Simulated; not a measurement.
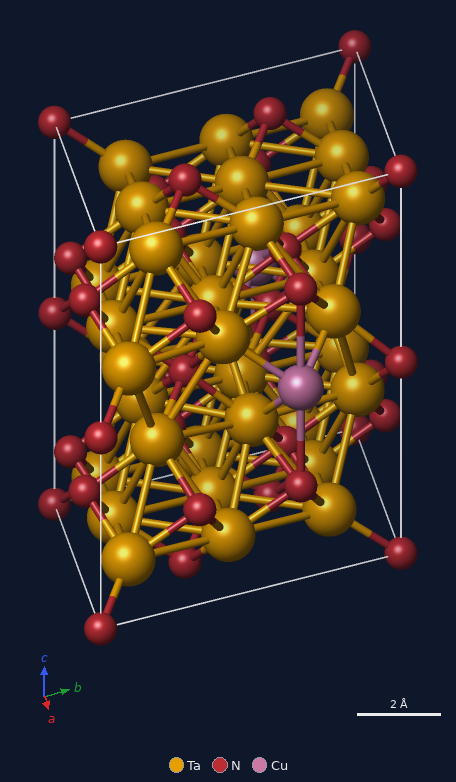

Figure 1. The structure as given in the input (ball-and-stick view of the cell of the calculation, seen at an oblique angle). An atom can appear more than once, as a periodic image.

**Run report: Ta$_{36}$CuN$_{18}$ (charge +1), single-point calculation (part 1 of 2)**

The run: single-point calculation of Ta$_{36}$CuN$_{18}$ (defect cell, 55 atoms in the cell, total charge +1). Method and program: DFT PBE, scalar-relativistic, plane waves, PAW, spin-polarised.

The structure derives from a Materials Project entry.

Output:
```
Engine: dft, aarch64-unknown-linux-gnu
Pseudopotentials: kind: paw
Pseudopotential: Ta, paw, valence charge 13, recommended cutoff 420 eV (normal), Ta.paw
Pseudopotential: N, paw, valence charge 5, recommended cutoff 420 eV (normal), N.paw
Pseudopotential: Cu, paw, valence charge 19, recommended cutoff 420 eV (normal), Cu.paw
Functional definition: PBE
  parameter kappa = 0.804
  parameter beta = 0.06672455060314922
  exchange = pbe_x(kappa = kappa, mu = beta*pi^2/3)
  correlation = pbe_c(beta = beta)
Crystal: 55 atoms, lattice volume = 719.990 Å³
Basis set: ecut = 420 eV, 14121 PW (Γ), exchange–correlation on 128×128×144 points (8 copies of the dense FFT grid, shifted against one another)
Bands: 347, of which v1, the nominal top of the filled ones, is band 288 counted from 1 (287 counted from 0)
Symmetry: 1 space group operations
Space group: P1 (ITA 1), of the structure as read, at distance tolerance 9.0e-5 Å
Magnetic group: BNS 1.1 (UNI 1), of the structure as read, at distance tolerance 9.0e-5 Å
k-points: 5 of 9 (time reversal used)
Non-local potential: Ta, projectors of the file, l = 0: 3, l = 1: 2, l = 2: 2, l = 3: 1
Non-local potential: N, projectors of the file, l = 0: 2, l = 1: 2, l = 2: 1
Non-local potential: Cu, projectors of the file, l = 0: 3, l = 1: 2, l = 2: 3, l = 3: 1
PAW form: soft (Blöchl's): semilocal exchange-correlation on the pseudo side does not see the compensation charge
PAW one-centre angular grid: Ta, 590 points (default); XC on 64 Gauss nodes
PAW one-centre angular grid: N, 110 points (default); XC on 64 Gauss nodes
PAW one-centre angular grid: Cu, 590 points (default); XC on 64 Gauss nodes
Initial density: superposition of atomic densities (chi_scale 0.1, normalization cell, long waves kept (reshape's long-wave potential 0.13 eV rms))
Starting moments: Σ|m| = 1.4 μB on 7 of 55 sites
Initial wavefunctions: pseudopotential atomic-orbital guess
Functional: x = pbe(κ = 0.804, μ = 0.2195149727645171), c = pbe(β = 0.06672455060314922)
SCF iter   1: F=—  HF=-371178.736359 eV  |F-HF|=—  |Δ(HF+E_count)|=         —  Δρ=1.20e-1 (↑1.20e-1 ↓1.20e-1)  dr2=4.59e2  dr2_m=3.22e-2  M=0.207 μB ∫|m|=0.319 μB  β_m=0.30  ethr=3.10e-3  ⟨swp⟩=5.4  Hψ=12061  notcnv=0  defer=140
Mixer restart at iter 1: flushing history
preconditioner: auto → Kerker (q_TF=auto, 2.629 Å⁻¹)  [metal: Δε(μ)=0.016 eV  Ē_g=7.947 eV  σ=0.050 eV  W_gap=0.18  n_scr=212 (ndim 8)  ℏωp=23.2 eV  f_vac=0.000  D(μ)=26.42/eV (n_scr^D=212)]
spin=Collinear: Kerker preconditioning applied to the charge; magnetization (m = ρ↑ − ρ↓) channel mixes plain (no charge-response kernel on spin).
SCF iter   2: F=—  HF=-371186.439910 eV  |F-HF|=—  |Δ(HF+E_count)|=    7.70e0  Δρ=5.64e-2 (↑5.63e-2 ↓5.64e-2)  dr2=5.69e1  dr2_m=1.76e-2  M=0.155 μB ∫|m|=0.237 μB  β_m=0.26  ethr=3.10e-3  ⟨swp⟩=3.4  Hψ=11508  notcnv=0  defer=488
SCF iter   3: F=—  HF=-371167.731103 eV  |F-HF|=—  |Δ(HF+E_count)|=    1.87e1  Δρ=3.13e-2 (↑3.13e-2 ↓3.13e-2)  dr2=2.19e1  dr2_m=1.27e-2  M=0.137 μB ∫|m|=0.216 μB  β_m=0.59  ethr=3.10e-3  ⟨swp⟩=3.0  Hψ=8291  notcnv=0  defer=491
SCF iter   4: F=—  HF=-371163.282177 eV  |F-HF|=—  |Δ(HF+E_count)|=    4.45e0  Δρ=9.44e-3 (↑9.44e-3 ↓9.33e-3)  dr2=3.34e0  dr2_m=2.26e-3  M=0.060 μB ∫|m|=0.114 μB  β_m=0.78  ethr=3.10e-3  ⟨swp⟩=3.0  Hψ=7214  notcnv=0  defer=493
SCF iter   5: F=—  HF=-371162.772360 eV  |F-HF|=—  |Δ(HF+E_count)|=   5.10e-1  Δρ=2.69e-3 (↑2.69e-3 ↓2.60e-3)  dr2=2.58e-1  dr2_m=7.06e-5  M=0.008 μB ∫|m|=0.025 μB  β_m=0.85  ethr=5.79e-4  ⟨swp⟩=2.8  Hψ=7010  notcnv=0  defer=478
SCF iter   6: F=—  HF=-371162.727980 eV  |F-HF|=—  |Δ(HF+E_count)|=   4.44e-2  Δρ=2.73e-3 (↑2.72e-3 ↓2.73e-3)  dr2=1.84e-1  dr2_m=1.20e-6  M=0.000 μB ∫|m|=0.005 μB  β_m=0.85  ethr=4.49e-5  ⟨swp⟩=3.0  Hψ=6488  notcnv=0  defer=478
SCF iter   7: F=—  HF=-371162.723991 eV  |F-HF|=—  |Δ(HF+E_count)|=   3.99e-3  Δρ=2.40e-3 (↑2.40e-3 ↓2.40e-3)  dr2=1.54e-1  dr2_m=1.15e-7  M=0.000 μB ∫|m|=0.002 μB  β_m=0.76  ethr=3.19e-5  ⟨swp⟩=1.0  Hψ=4000  notcnv=0  defer=478
SCF iter   8: F=—  HF=-371162.713849 eV  |F-HF|=—  |Δ(HF+E_count)|=   1.01e-2  Δρ=1.55e-3 (↑1.54e-3 ↓1.55e-3)  dr2=7.02e-2  dr2_m=1.50e-7  M=0.000 μB ∫|m|=0.001 μB  β_m=0.72  ethr=2.67e-5  ⟨swp⟩=2.0  Hψ=3510  notcnv=0  defer=478
SCF iter   9: F=—  HF=-371162.707316 eV  |F-HF|=—  |Δ(HF+E_count)|=   6.53e-3  Δρ=7.45e-4 (↑7.35e-4 ↓7.45e-4)  dr2=1.85e-2  dr2_m=2.09e-7  M=0.000 μB ∫|m|=0.001 μB  β_m=0.53  ethr=1.22e-5  ⟨swp⟩=2.0  Hψ=3534  notcnv=0  defer=478
SCF iter  10: F=—  HF=-371162.705090 eV  |F-HF|=—  |Δ(HF+E_count)|=   2.23e-3  Δρ=8.12e-5 (↑7.94e-5 ↓8.12e-5)  dr2=3.24e-4  dr2_m=1.63e-8  M=0.000 μB ∫|m|=0.000 μB  β_m=0.64  ethr=3.22e-6  ⟨swp⟩=2.0  Hψ=4470  notcnv=0  defer=478
SCF iter  11: F=—  HF=-371162.705041 eV  |F-HF|=—  |Δ(HF+E_count)|=   4.91e-5  Δρ=3.45e-5 (↑3.38e-5 ↓3.45e-5)  dr2=2.08e-5  dr2_m=3.29e-9  M=0.000 μB ∫|m|=0.000 μB  β_m=0.75  ethr=5.63e-8  ⟨swp⟩=2.8  Hψ=4992  notcnv=0  defer=478
SCF iter  12: F=—  HF=-371162.705053 eV  |F-HF|=—  |Δ(HF+E_count)|=   1.20e-5  Δρ=7.79e-6 (↑7.71e-6 ↓7.79e-6)  dr2=3.84e-6  dr2_m=2.44e-10  M=0.000 μB ∫|m|=0.000 μB  β_m=0.88  ethr=3.60e-9  ⟨swp⟩=2.0  Hψ=6348  notcnv=0  defer=478
SCF iter  13: F=—  HF=-371162.705055 eV  |F-HF|=—  |Δ(HF+E_count)|=   1.82e-6  Δρ=3.24e-6 (↑3.24e-6 ↓3.24e-6)  dr2=1.04e-6  dr2_m=8.20e-12  M=0.000 μB ∫|m|=0.000 μB  β_m=0.92  ethr=6.67e-10  ⟨swp⟩=2.0  Hψ=4707  notcnv=0  defer=478
SCF iter  14: F=—  HF=-371162.705055 eV  |F-HF|=—  |Δ(HF+E_count)|=   1.02e-7  Δρ=2.98e-6 (↑2.98e-6 ↓2.98e-6)  dr2=2.12e-7  dr2_m=2.62e-12  M=0.000 μB ∫|m|=0.000 μB  β_m=0.80  ethr=1.81e-10  ⟨swp⟩=2.0  Hψ=6352  notcnv=0  defer=478
SCF iter  15: F=-371162.705055 eV  HF=-371162.705055 eV  |F-HF|=1.39e-8  |Δ(HF+E_count)|=   2.75e-8  Δρ=4.52e-7 (↑4.52e-7 ↓4.52e-7)  dr2=1.42e-8  dr2_m=9.34e-14  M=0.000 μB ∫|m|=0.000 μB  ethr=1.74e-11  ⟨swp⟩=12.8  Hψ=16189  notcnv=0
SCF 1 converged in 15 iterations: F = -371162.705055 eV  dr2 = 1.42e-8
  greatest PAW one-centre occupation: 1.000 electrons in one spin orbital (limit 2), on the Cu atom at site 54 (counted from 0), in its partial waves of l = 0
```

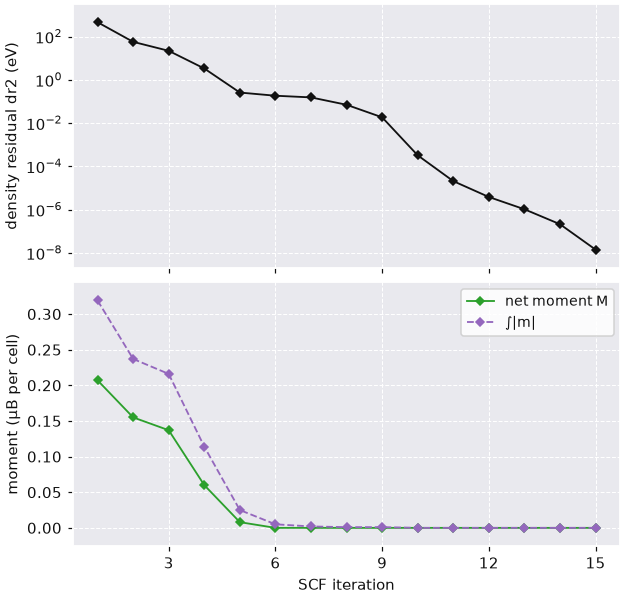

Figure 2. Convergence of the self-consistent field: density residual dr2 and magnetic moment against the SCF iteration. The residual falls at every step. The net moment goes from 0.2 to 0.0 μB per cell, and ∫|m| falls to zero.

```
WARN: the starting moments were not kept: the SCF closed with an absolute magnetisation of 1.7e-6 μB, where they sum to 1.4 μB in size (7 sites). That is at most 0.1 of that sum. Measured as dr2_m measures the in/out step, that magnetisation stands 2.2e-14 eV from none, at or under the dr2_threshold of 1.0e-7 eV: it is no larger than a step whose dr2_m would equal this threshold. The system may hold no moment; this SCF shows only that its start led to no more than that. To try another start: raise the starting moments (crystal.atoms[].spin, magnetization.per_species, magnetization.initial_magnetization, or on a non-collinear deck that types none of these the spinor_matrix: blocks that start its atoms; where the total moment is fixed, keep their sum and leave initial_magnetization as it is; typed ones take the place of any that the run laid by itself, positive ones on a crystal's lanthanoids without a Hubbard term where scf.initial_density.shell_occupations: [] is typed) or, if the notice of its spin-set hold's release reads "site moments contracting" or "site moments show no strong build", lengthen the hold (scf.mixing.spin_hold: { on: { confirm: 4 } }). Each may lead to a state that holds a moment. A second SCF, from the converged charge density, with the starting moments and any scf.initial_density.shell_occupations laid on it anew, would have followed, and was not run: the deck does not ask for one (magnetization.retry_lost_moments is false, the default). To let it run, set magnetization.retry_lost_moments: true and run the deck again, where that key's refused combinations let it; where memory then withholds it, that run's warning says so.
SCF converged after 15 iterations
Magnetization: 0.0000 μB (288.0000 up, 288.0000 down)
Absolute magnetization: 0.0000 μB (∫|ρ↑−ρ↓|, with the PAW one-centre terms)
Spin contamination: 0.0000 ħ² per cell (⟨S²⟩ above its minimum at these occupations)
Per-site moments (μB) at R_I (Å): [(-1.8269100587582724e-8, 0.8740762351065455), (-1.2382863926651015e-8, 0.8792417838321548), (1.573073965922375e-9, 0.8821586429133194), (2.735214622168665e-8, 0.8779058972369604), (5.169092464107252e-9, 0.8810048132261394), (2.9726623687011204e-9, 0.878163133136403), (-1.961737974684304e-9, 0.8822633506767235), (1.2782314345938997e-8, 0.8778372365178271), (5.214576532050934e-9, 0.8808201938132278), (-1.9311421707137176e-8, 0.8778619100142501), (9.292665764395199e-9, 0.874136188582528), (2.9107194043335472e-8, 0.878968079378167), (-1.5473603451791333e-8, 0.8744120615934683), (1.1117534188390081e-8, 0.8790937904921039), (-1.2187416408496226e-8, 0.8820673570408263), (2.079787523698015e-9, 0.877987123474532), (1.3257051623326021e-8, 0.8808304474716707), (2.3716140637263227e-8, 0.8780126948084221), (-1.9680877521926617e-8, 0.8780583168158407), (4.201547080565527e-9, 0.880792290904285), (1.898715912449162e-8, 0.8778216471139046), (-1.1487631449064051e-8, 0.882056862207196), (1.4492137119879161e-8, 0.8791657360116208), (7.87290020083872e-10, 0.8742515976080828), (9.045418001622111e-9, 0.878082777912994), (2.840418665517514e-9, 0.881117358339008), (2.1958546778876073e-8, 0.8782454164961531), (-7.567986723775586e-9, 0.8821045051100157), (-2.4164262615907035e-8, 0.8791311385550673), (-1.3091812214844198e-8, 0.8743454350192581), (2.3463170076330044e-8, 0.8791388732388022), (-2.287445761286458e-9, 0.8740705725711481), (1.452683225766961e-8, 0.8778729507167725), (2.010352865328875e-8, 0.8808901274959728), (-7.596461067199813e-9, 0.8777360880859579), (-8.066432303694307e-10, 0.8819879467504814), (-6.576837278244977e-9, 0.8740762351065455), (-8.406572469939734e-9, 0.8742515976080828), (-8.65138904320976e-9, 0.8744120615934683), (-8.862322859462496e-9, 0.8740705725711481), (-8.101310246103805e-9, 0.874136188582528), (-8.418132825133627e-9, 0.8743454350192581), (-1.542452300127057e-8, 0.8832081540890443), (-1.653046081880465e-8, 0.8831721107996606), (2.217347863744784e-10, 0.88872701497878), (-1.2344200135041507e-8, 0.8917239818580283), (-8.045408297787093e-9, 0.8918145669001359), (-2.3155829222569463e-9, 0.8887639344694559), (-5.5699197429498806e-9, 0.8780583168158407), (-3.6184024857613813e-9, 0.880792290904285), (-3.927230513829359e-9, 0.8778619100142501), (-5.287544292256644e-10, 0.8808201938132278), (-1.0126782303236454e-8, 0.8778729507167725), (-5.59103076947018e-9, 0.8808304474716707), (1.1966993859191875e-8, 0.9649518251581665)]
Free energy (F): -371162.705055 eV
Harris-Foulkes:  -371162.705055 eV  (|F-HF|=1.39e-8)
Internal energy: -371162.677048 eV  (E = F + TS)
E sigma→0 (E₀):  -371162.691052 eV
Entropy (-TS):   -0.028006 eV (-0.509 meV/atom)
Fermi energy:    20.130556 eV
--- Per-component energies (eV) ---
  E_band       = -3185.921772
  E_kinetic    = 15904.189764
  E_local      = -27310.311127  (includes V_loc(G=0)·N_el)
  E_nonlocal   = 1722.459559
  E_hartree    = 10124.433274
  E_xc         = -9066.885946
  E_vxc        = -8879.565452  (∫ρ·V_xc dr)
  E_paw        = -306237.898029  (= ΣΔE_a)
  E_vpaw       = -4871.563824  (= ΣTr[D̂ρ^β])
  E_aug_tail   = 0.007998  (compensation charges beyond the density's cutoff)
  E_ewald      = -56298.672541
  E_smearing   = -0.028006  (= −TS)
  E_closure    = 0.000000  (closes the sum)
  E_deformation_potential = 27.746861  (in the stress; not in F)
  Σ components = -371162.705055   (vs F -371162.705055, Δ=0.00e0)
--- Forces (eV/Å), atoms counted from 1 ---
  atom   1  Ta    -0.03172418     0.03329021    -0.01808554
  atom   2  Ta    -0.02410529    -0.02466262     0.01529589
  atom   3  Ta    -0.01227821     0.00939663    -0.00502560
  atom   4  Ta     0.00267552    -0.01235438     0.01037661
  atom   5  Ta    -0.01373701    -0.01315855    -0.00767412
  atom   6  Ta    -0.02073469    -0.01472337     0.00222444
  atom   7  Ta     0.02388472    -0.00115883    -0.00871421
  atom   8  Ta    -0.01257116     0.00455789     0.01091696
  atom   9  Ta    -0.00324377     0.01290231    -0.01313682
  atom  10  Ta    -0.00991088     0.02254526     0.00087945
  atom  11  Ta     0.04483051    -0.00178240    -0.00935459
  atom  12  Ta    -0.00626637     0.03355970     0.00758576
  atom  13  Ta    -0.00665250    -0.02148939    -0.02063673
  atom  14  Ta     0.03678997    -0.00215424     0.00075688
  atom  15  Ta    -0.00377869    -0.02009236     0.00049335
  atom  16  Ta     0.01394127     0.01307844     0.00741080
  atom  17  Ta     0.01899648    -0.00243531    -0.00961767
  atom  18  Ta     0.03196101    -0.00847001     0.00355338
  atom  19  Ta     0.01115381     0.01932653    -0.00238809
  atom  20  Ta    -0.00046373     0.01488326     0.01293111
  atom  21  Ta     0.00992502     0.00487072    -0.01124845
  atom  22  Ta    -0.02010855     0.00911513     0.00720726
  atom  23  Ta     0.00167316     0.03160309    -0.00442665
  atom  24  Ta    -0.03759950    -0.00039062     0.00628332
  atom  25  Ta     0.02335453    -0.02035907    -0.00437187
  atom  26  Ta     0.01616275    -0.01439062     0.01010539
  atom  27  Ta    -0.00659524    -0.01826562    -0.00688747
  atom  28  Ta     0.01627792     0.01257555     0.00486341
  atom  29  Ta     0.02644737    -0.02167690    -0.00811127
  atom  30  Ta     0.01752976     0.03160101     0.02325741
  atom  31  Ta    -0.03907741    -0.00877774    -0.00308655
  atom  32  Ta     0.01386711    -0.02798880     0.01178205
  atom  33  Ta    -0.02839098    -0.00317383    -0.00145864
  atom  34  Ta    -0.01312946     0.00128626     0.01025596
  atom  35  Ta    -0.01154721     0.00826741    -0.00869615
  atom  36  Ta     0.00230920    -0.01981527     0.00506525
  atom  37  N     -0.00997245    -0.00886216    -0.00946191
  atom  38  N      0.00232883     0.00993614     0.00966635
  atom  39  N      0.01346636     0.00100600    -0.01550370
  atom  40  N     -0.01285755     0.00128729     0.01593737
  atom  41  N     -0.00455757     0.01156130    -0.01132517
  atom  42  N      0.00997257    -0.01114398     0.00815585
  atom  43  N      0.00483918     0.00355443     0.02624839
  atom  44  N     -0.00264074     0.00857651    -0.02789490
  atom  45  N     -0.00205173    -0.00031395    -0.00282769
  atom  46  N     -0.00754855     0.00188762    -0.02727715
  atom  47  N      0.00086219     0.00412199     0.02445830
  atom  48  N      0.00228294     0.00016799     0.00312574
  atom  49  N      0.00951762    -0.00927839    -0.00195933
  atom  50  N      0.03653922    -0.02609555    -0.00199750
  atom  51  N     -0.00967284    -0.01268814     0.00309642
  atom  52  N     -0.03596996    -0.02723524     0.00562932
  atom  53  N      0.00372923     0.00381787    -0.00103397
  atom  54  N     -0.00314990     0.04779261    -0.00392236
  atom  55  Cu    -0.00498239    -0.00363208    -0.00143809
  max |Σ_I F_I| component: 2.80e-7 eV/Å
--- Band table (eV; the first three rows and the last of 10) ---
  k-point 0 ↑: bands = ["-94.1640", "-51.5820", "-51.5378", "-51.5366", "-48.2218", "-48.2063", "-48.1907", "-48.1899", "-48.1889", "-48.1882", ... 137 levels left out ..., "-14.2432", "2.3682", "3.3193", "3.4204", "3.4205", "3.4479", "3.4732", "3.4736", "3.5480", "3.5491", "3.5725", "3.5736", "3.5918", "3.6184", "3.6921", "3.7070", "3.8722", "3.9110", "4.4003", "11.6072", "11.6862", "11.6869", "11.7595", "11.7836", "11.7837", "11.8025", "11.8329", "11.8336", "11.9771",
      "12.3824", "12.3829", "12.4383", "12.6149", "12.6157", "12.6245", "12.9084", "12.9875", "12.9878", "13.1732", "13.1737", "13.2755", "13.3352", "13.3357", "13.3548", "13.3811", "13.3814", "13.3998", "13.5185", "13.5284", "13.5294", "13.5699", "13.5704", "13.5792", "13.6333", "13.6340", "13.6474", "13.8262", "13.8517", "13.8520", "13.8924", "13.8928", "13.9923", "14.0354", "14.1921", "14.1927", "14.2548", "14.3441", "14.3445", "14.5204",
      "14.6071", "14.6073", "14.6603", "14.6913", "14.6921", "14.9467", "14.9472", "15.1286", "15.1292", "15.4662", "15.8563", "16.1176", "16.1811", "16.1817", "16.2304", "16.2312", "16.3595", "16.3604", "16.7810", "16.7819", "16.8156", "16.8961", "17.0334", "17.0426", "17.0430", "17.0861", "17.2599", "17.3380", "17.3392", "17.3704", "17.4049", "17.4308", "17.4438", "17.4441", "17.4829", "17.4840", "17.4858", "17.5473", "17.5478", "17.7692",
      "17.7708", "17.8598", "18.0706", "18.0712", "18.2133", "18.2142", "18.3058", "18.3325", "18.3330", "18.4072", "18.4083", "18.4714", "18.4717", "18.5187", "18.5561", "18.5570", "18.7304", "18.7932", "18.7940", "19.0000", "19.0011", "19.0079", "19.1503", "19.4120", "19.4353", "19.4373", "19.5076", "19.7567", "19.8087", "19.8108", "19.8386", "20.1582", "20.1589", "20.5497", "20.6106", "20.6120", "20.7844", "20.7849", "20.8057", "20.8065",
      "20.9590", "20.9608", "20.9876", "21.0911", "21.1272", "21.1274", "21.2701", "21.2711", "21.6160", "21.6166", "21.6443", "21.6546", "21.6731", "21.6738", "21.7593", "21.7601", "21.8708", "22.0732", "22.0733", "22.2002", "22.2008", "22.2805", "22.3436", "22.3439", "22.4369", "22.4427", "22.6606", "22.6609", "22.7521", "22.9233", "22.9245", "22.9798", "22.9867", "22.9874", "23.0612", "23.0627", "23.0632", "23.0740", "23.1078", "23.1080",
      "23.1208", "23.1548", "23.1770", "23.1779", "23.1825", "23.1830", "23.2407", "23.2864", "23.2869", "23.3221", "23.3357"]
```

The run behind this (55 atoms in its input) took 8.2 min (wall time) on 8 threads of Arm Neoverse N1, with a peak memory of 8.9 GiB. Command: `dft run input.yaml --threads 8 --pin off --max-ram 16384MiB --backend cpu --events-out ev --progress --plain --runs-dir out`. The host was shared with other jobs. The program was a development build.
